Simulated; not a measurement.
# O_i (6-fold void) in Ga2O3 (R-3c), charge −1, part 2 of 2

Aim: the structure, spin and electronic states of O_i (6-fold void) in Ga2O3 (R-3c) with charge −1. The model is a cell of 80 host atoms with 1 O put in.

Plane-wave PAW DFT, PBEsol; relaxation and single points of a defect supercell at fixed charge in a uniform background.

So far: The starting structure; Geometry, PBEsol.

**2. Geometry, PBEsol (continued)**

Level of this step: plane-wave PAW DFT, PBEsol; relaxation of all atoms of a defect supercell at fixed charge in a uniform background; PAW set soft_1.

Relaxation path:

```
step  energy less that of the first step (eV)  largest force component (eV/Å)
   1                                   0.0000                          4.1559
   2                                  -2.9197                          2.9684
   3                                  -4.1973                          0.8127
   4                                  -4.4490                          0.5325
   5                                  -4.5107                          0.9658
   6                                  -4.5077                          1.3974
   7                                  -4.5923                          0.1430
   8                                  -4.6182                          0.2585
   9                                  -4.6539                          0.3905
  10                                  -4.6666                          0.4947
  11                                  -4.7471                          0.4109
  12                                  -4.7677                          0.6041
  13                                  -4.8240                          0.7277
  14                                  -4.9928                          0.7737
  15                                  -5.0200                          0.9208
  16                                  -5.1534                          0.2953
  17                                  -5.1086                          0.6010
  18                                  -5.1753                          0.0648
  19                                  -5.1786                          0.0875
  20                                  -5.1798                          0.0157
  21                                  -5.1798                          0.0156
```

Relaxation steps 6, 17 were tried and not accepted.

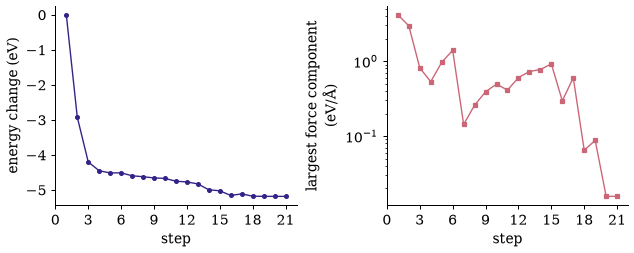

Energy and largest force along the relaxation.

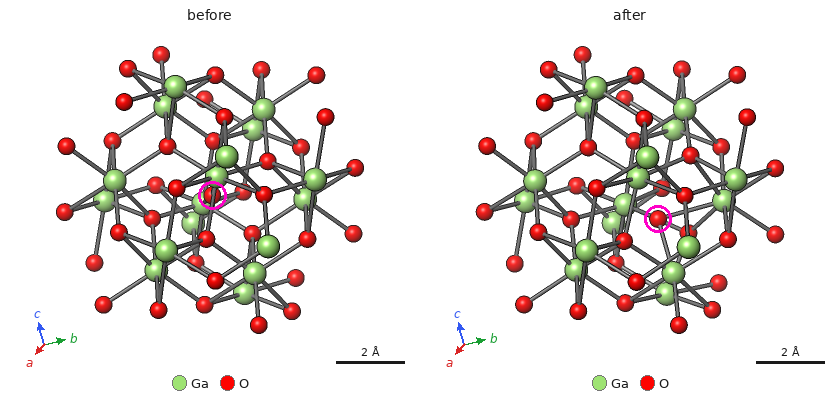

Before and after: the atoms that start within 5 Å of the centre. O81, which moves most, is ringed if it is among them.

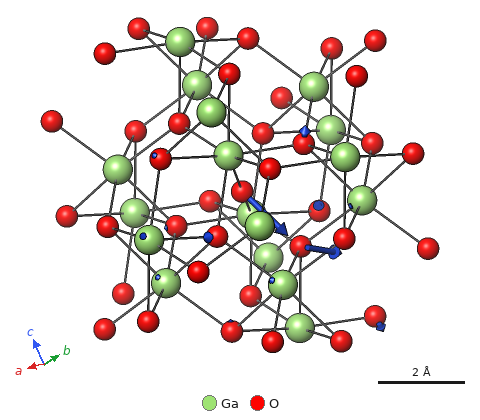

Displacements in the relaxation from the typed sites near the centre, exaggerated, the mean shift taken out; the longest in the cell stands for 1.04 Å.

The atoms that moved most (Å, from the sites as typed, ahead of the random displacement, the mean shift of all atoms taken out):

```
atom      dx      dy      dz  length
 O81  -0.405   0.911  -0.282   1.036
 O49  -0.576   0.055  -0.810   0.996
 O55  -0.100  -0.122   0.197   0.253
  O6   0.152   0.032   0.198   0.252
 O46  -0.027  -0.165  -0.169   0.238
 O45  -0.019   0.130  -0.170   0.215
Ga21   0.032  -0.005   0.102   0.107
 Ga4   0.062  -0.036   0.076   0.104
```

The largest force component ends at 0.0156 eV/Å, within the tolerance of 0.02 eV/Å. The energy fell by 5.18 eV, counted from the randomly displaced start.

Neighbours of O81 at the end:

```csv
atom,distance (Å)
Ga4,1.938
Ga61,1.960
O49,1.976
Ga42,2.075
O6,2.248
O55,2.414
Ga13,2.462
O7,2.564
```

**3. Single point on the relaxed structure**

The relaxed structure is kept and the sampling changed to a 2×2×2 shifted mesh. This run also reports how far each state near the gap is spread, and the spin density at the nuclei.

The sampling is now a 2×2×2 shifted mesh.

Contents of qm1_M1.point/input.yaml:

```yaml
crystal:
  checkpoint: "../qm1_M1.relax.run"
  host: checkpoint
total_charge: -1
basis:
  ecutwfc: 420
  xc_grid: 2
hamiltonian:
  xc: pbesol
  pseudopotentials: { kind: paw, paw: { folder: soft_1 }, xc_functional: pbe }
kpoints:
  mp_grid: { grid: [2, 2, 2], shift: [0.5, 0.5, 0.5] }
magnetization:
  spin_polarized: true
  initial_magnetization: 1
  spin_locking: { lock_magnetization: hard }
scf:
  occupations: { method: fermi_dirac, width: 0.01 }
  max_iter: 60
output:
  forces: true
  eigenvalues: true
  charged_corrections:
    epsilon: [4.48, 4.48, 4.34]
    static_epsilon: [13.08, 13.08, 18.82]
    defect_position: [0.011448, 0.008816, 0.479736]
  eigenstates: { localisation: true }
  populations: true
  efg: {}
checkpoint:
  read: "../qm1_M1.relax.run"
  write: "../qm1_M1.point.run"
  compress: false
  write_wavefunctions: false
  write_every: 100000
```

The run is started by

```bash
$ dft run input.yaml --threads 4 --pin off --max-ram 15073MiB --backend cpu --events-out ev --progress --plain --runs-dir out
```

Numbers of over 12 decimals in the logs are rounded to 6 here.

The log of the run:

```text
[...]
crystal.checkpoint: the structure is that of <dir>, a `relax` run, at its step 21: its result, under pbesol at a charge of -1 e; 81 atoms read, 0 with a starting moment; crystal.structure_sha256 for this input is
[...]
Crystal: 81 atoms, lattice volume = 776.784 Å³
Basis set: ecut = 420 eV, 15215 PW (Γ), exchange–correlation on 144×144×144 points (8 copies of the dense FFT grid, shifted against one another)
Bands: 437, of which v1, the nominal top of the filled ones, is band 356 counted from 1 (355 counted from 0)
Symmetry: 1 space group operations
[...]
k-points: 4 of 8 (time reversal used)
[...]
Starting moments: Σ|m| = 1 μB on 81 of 81 sites; this step starts from the density that it was given
[...]
SCF iter   7: F=-147277.970715 eV  HF=-147277.970715 eV  |F-HF|=1.11e-8  |Δ(HF+E_count)|=   1.27e-8  Δρ=1.21e-6 (↑1.20e-6 ↓1.21e-6)  dr2=4.38e-8  dr2_m=1.63e-10  M=1.000 μB ∫|m|=1.147 μB  ethr=1.41e-11  ⟨swp⟩=5.9  Hψ=11040  notcnv=0
SCF 1 converged in 7 iterations: F = -147277.970715 eV  dr2 = 4.38e-8
[...]
SCF converged after 7 iterations
Stability checked in part: among states of this total moment the steps that led to this state did not find it unstable. No probe was made; neither looks for a lower state of another moment (fixed_total_moment; see scf.lower_state_search)
Magnetization: 1.0000 μB (356.0000 up, 355.0000 down)
Absolute magnetization: 1.1465 μB (∫|ρ↑−ρ↓|, with the PAW one-centre terms)
[...]
Per-site moments (μB) at R_I (Å): [(-4.829434003959676e-5, 0.795238), (-5.785353203448929e-6, 0.792883), (-0.00148734, 0.783489), [... 78 left out ...]
Free energy (F): -147277.970715 eV
[...]
Internal energy: -147277.970715 eV  (E = F + TS)
E sigma→0 (E₀):  -147277.970715 eV
Fermi energy:    11.034404 (↑ 11.343637, ↓ 10.665071) eV
[...]
--- Forces (eV/Å), atoms counted from 1 ---
  atom   1  Ga     0.00321819     0.00125714    -0.00482865
  atom   2  Ga     0.00351582    -0.00173038     0.00560025
  [... 1 atom left out ...]
  atom   4  Ga     0.00199157    -0.00165521    -0.00424743
  [... 1 atom left out ...]
  atom   6  O      0.02417588     0.00339291    -0.03020675
  [... 6 atoms left out ...]
  atom  13  Ga    -0.00067836     0.00265062     0.01129266
  [... 14 atoms left out ...]
  atom  28  O      0.00376826    -0.03172032     0.00472859
  [... 8 atoms left out ...]
  atom  37  O     -0.01162434    -0.03248293     0.00397759
  [... 11 atoms left out ...]
  atom  49  O     -0.00589168    -0.01219215     0.00210136
  [... 5 atoms left out ...]
  atom  55  O     -0.01579859     0.02052999    -0.02161416
  [... 5 atoms left out ...]
  atom  61  Ga    -0.00456052     0.01059441    -0.00686967
  [... 18 atoms left out ...]
  atom  80  O     -0.02718250     0.00196729     0.00408111
  atom  81  O     -0.00615500    -0.01012611    -0.00362450
  max |Σ_I F_I| component: 1.79e-6 eV/Å
--- PAW observables at the nuclei: V_zz in 10²¹ V/m², potentials from the cell's mean, atoms counted from 1 ---
  [... 6 lines on atoms farther from the defect left out ...]
  atom   4  Ga V_zz =    -6.552782   η = 0.8894   by run symmetry: allowed
            electrostatic potential = -4134.772700 V   contact ρ = 191121.874452 e/Å³   contact ρ_s (e/Å³): all electrons -0.318569, valence -0.313994
  [... 2 lines on atoms farther from the defect left out ...]
  atom   6  O  V_zz =    -4.052798   η = 0.4679   by run symmetry: allowed
[...]
atom  13  Ga V_zz =    +5.263418   η = 0.5500   by run symmetry: allowed
[...]
atom  28  O  V_zz =    -5.049433   η = 0.7266   by run symmetry: allowed
[...]
atom  37  O  V_zz =    -5.009563   η = 0.6093   by run symmetry: allowed
[...]
atom  49  O  V_zz =    +7.813792   η = 0.8786   by run symmetry: allowed
[...]
atom  55  O  V_zz =    -7.831200   η = 0.5379   by run symmetry: allowed
[...]
atom  61  Ga V_zz =    +1.027905   η = 0.9543   by run symmetry: allowed
[...]
atom  80  O  V_zz =    -5.281653   η = 0.6306   by run symmetry: allowed
[...]
atom  81  O  V_zz =    +7.818033   η = 0.8785   by run symmetry: allowed
[...]
F Makov-Payne    = n/a  (the rows are of the electrons' constant alone; dft place-levels tells what screens the charge)
[...]
--- Band table (eV; the first three rows and the last of 8) ---
[...]
[... further k-points left out ...]
--- Löwdin populations: 81 sites ---
  site symbol       q [e]    m [muB]
     0     Ga     11.9874    -0.0002
     1     Ga     11.9893    -0.0001
  [... 1 atom left out ...]
     3     Ga     11.9967    -0.0080
  [... 1 atom left out ...]
     5      O      6.6287     0.0483
  [... 6 atoms left out ...]
    12     Ga     11.9874    -0.0004
  [... 14 atoms left out ...]
    27      O      6.6503    -0.0008
  [... 8 atoms left out ...]
    36      O      6.6478     0.0008
  [... 11 atoms left out ...]
    48      O      6.5177     0.4590
  [... 5 atoms left out ...]
    54      O      6.6506     0.0107
  [... 5 atoms left out ...]
    60     Ga     11.9885    -0.0144
  [... 18 atoms left out ...]
    79      O      6.6458    -0.0017
    80      O      6.5178     0.4587
  spilling = 0.002526 (of n_electrons = 711.000000)
```

Wall time 5.2 min (4 threads of Arm Neoverse V2, shared host); peak memory 6.4 GiB; 19 min of CPU time.

Under PBEsol at a 2×2×2 shifted mesh the largest force component on this structure is 0.03 eV/Å.

From eigenstates.tsv, first k-point; energies on the run's zero. The participation number counts the atoms that a state is spread over, of 81; bands count from 0.

```csv
spin,band,energy (eV),occupation,participation,largest share on,share
down,349,8.904,1.00,36.0,O57,0.06
down,350,8.962,1.00,40.7,O49,0.04
down,351,8.987,1.00,32.4,O81,0.07
down,352,9.053,1.00,30.8,O6,0.08
down,353,9.612,1.00,6.8,O49,0.23
down,354,9.653,1.00,7.7,O81,0.21
down,355,11.642,0.00,3.5,O49,0.37
down,356,12.284,0.00,79.3,O49,0.02
down,357,14.110,0.00,80.3,Ga3,0.01
down,358,15.113,0.00,58.8,Ga61,0.05
down,359,15.175,0.00,59.0,Ga1,0.04
up,350,8.913,1.00,42.9,O29,0.04
up,351,8.931,1.00,40.1,O50,0.06
up,352,8.997,1.00,38.7,O6,0.05
up,353,9.423,1.00,7.4,O49,0.20
up,354,9.486,1.00,8.5,O55,0.17
up,355,10.410,1.00,3.7,O49,0.36
up,356,12.258,0.00,80.0,Ga1,0.01
up,357,14.088,0.00,80.2,Ga3,0.02
up,358,15.081,0.00,51.8,Ga61,0.06
up,359,15.166,0.00,59.7,Ga1,0.04
up,360,15.195,0.00,70.6,Ga54,0.03
```

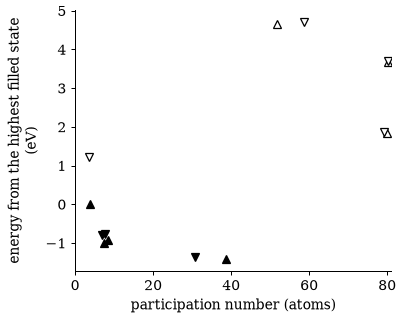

States next to the filling edge at the first k-point: energy against spread. Filled marks are occupied, open marks empty; triangles up and down are the spins.

Under PBEsol at the first k-point of a 2×2×2 shifted mesh, the highest filled state is spin up, spread over 4 of 81 atoms, and the lowest empty one, 1.23 eV above it, is spin down, spread over 4 of 81 atoms.

Löwdin populations of the atoms near the centre, and their excess over far atoms of the same element, which can also hold differences between inequivalent host sites (the log counts sites from 0):

| atom | distance from the centre (Å) | electrons | excess |
| --- | --- | --- | --- |
| O81 | 1.04 | 6.518 | -0.132 |
| Ga61 | 1.89 | 11.989 | 0.000 |
| Ga13 | 1.91 | 11.987 | -0.001 |
| O28 | 2.14 | 6.650 | 0.000 |
| O6 | 2.17 | 6.629 | -0.021 |
| O37 | 2.20 | 6.648 | -0.002 |
| O80 | 2.23 | 6.646 | -0.004 |
| O55 | 2.29 | 6.651 | 0.001 |

The largest moments in the atoms' spheres: O49 0.41, O81 0.40, O6 0.05, O45 0.05, O55 0.01, O46 0.01 μB.

Isotropic hyperfine couplings from the contact spin densities (Fermi contact term with core polarisation, no dipolar part), the largest:

| atom | isotope | distance from the centre (Å) | contact spin density (e/Å³) | A (MHz) |
| --- | --- | --- | --- | --- |
| Ga61 | 69Ga | 1.89 | -0.557 | -88.8 |
| Ga42 | 69Ga | 2.78 | -0.557 | -88.8 |
| Ga3 | 69Ga | 3.76 | -0.319 | -50.8 |
| Ga4 | 69Ga | 2.70 | -0.319 | -50.8 |
| Ga21 | 69Ga | 3.87 | 0.249 | 39.7 |
| Ga52 | 69Ga | 5.08 | 0.249 | 39.7 |
| O81 | 17O | 1.04 | 0.381 | -34.2 |
| O49 | 17O | 2.77 | 0.381 | -34.2 |
| Ga13 | 69Ga | 1.91 | -0.145 | -23.1 |
| Ga44 | 69Ga | 4.96 | -0.144 | -23.0 |

From the caveats of place-levels on the PBEsol run of this state at a 2×2×2 shifted mesh, each cut to its opening words:

- charge −1 (1 μB): its alignment with the host at atomic sites is doubtful: the mean over the far sites moves by -0.0618 eV from their farther parts to their nearer, more than [...]
- charge −1 (1 μB): the far atoms show a dipole or second moment of the defect's charge, for which the correction takes or leaves out 0.09 eV: further moments aren't read, and the [...]
- charge −1 (1 μB): its displacements don't fall off away from the defect: farther atoms stand 0.03 Å off the host's places

**4. Summary of results**

| Property | Result |
| --- | --- |
| charge | −1 |
| total moment | 1.00 μB, locked in the input |
| energy gained in the first finished relaxation of this state as set up | 5.18 eV, from the start as set up |
| largest displacement from the places given at the start | 1.04 Å |
| neighbours of O81 | Ga 1.94, Ga 1.96, O 1.98, Ga 2.08, O 2.25, O 2.41, Ga 2.46 Å |
| highest filled state at the first k-point | spin up, spread over 4 of 81 atoms |
| lowest empty state at the first k-point | 1.23 eV above it, spin down, spread over 4 of 81 atoms |
| largest moment in an atom's sphere | 0.41 μB on O49; 1 other comes within a tenth of that |
| largest contact hyperfine coupling | -89 MHz (69Ga, Ga61) |

In words: At charge −1 the cell relaxes by 5.18 eV from its start (a figure that depends in part on that start) in its first finished relaxation; after the last one (PBEsol) atoms stand up to 1.04 Å from the places given at the start; at the first k-point the highest filled state is spread over 4 of 81 atoms and the lowest empty one lies 1.23 eV above it. place-levels (PBEsol) holds charge −1 at 1 μB, and puts (0/−1) at 2.89 eV (no change of the lowest state) and (−1/−2) at 1.90 eV (no change of the lowest state) above the valence top, with a gap of 2.70 eV. The energy fell by 5.180 eV from the randomly displaced start; against the sites as typed, O81 ends farthest off, by 1.04 Å, once the mean shift is taken out. O81 ends 1.04 Å from where it was put, so the defect's name tells the start alone. Against a neutral run at the same places, place-levels reads the difference in charge as narrow (1.41 Å where it is widest against the cell, wide from 1.43 Å); the carrier so read can be that of either run. What this leaves open: PBEsol makes the gap too small and tends to spread out bound carriers.

[Logs are printed without paths, hosts, clocks, repeated set-up lines and the standing remarks that a program may print on its own settings, such as how far it seeks lower states.]

[Hosts, paths, dates, database ids (printed as entryN), source tags and the programs' standing remarks are cut or masked in the printed files.]

[A defect's name tells the site on which it was built; relaxed atoms can leave that site.]

[For some hosts the program warned that the k-mesh of the response run may be too coarse for force constants and the static dielectric constant; such warnings are not shown here.]
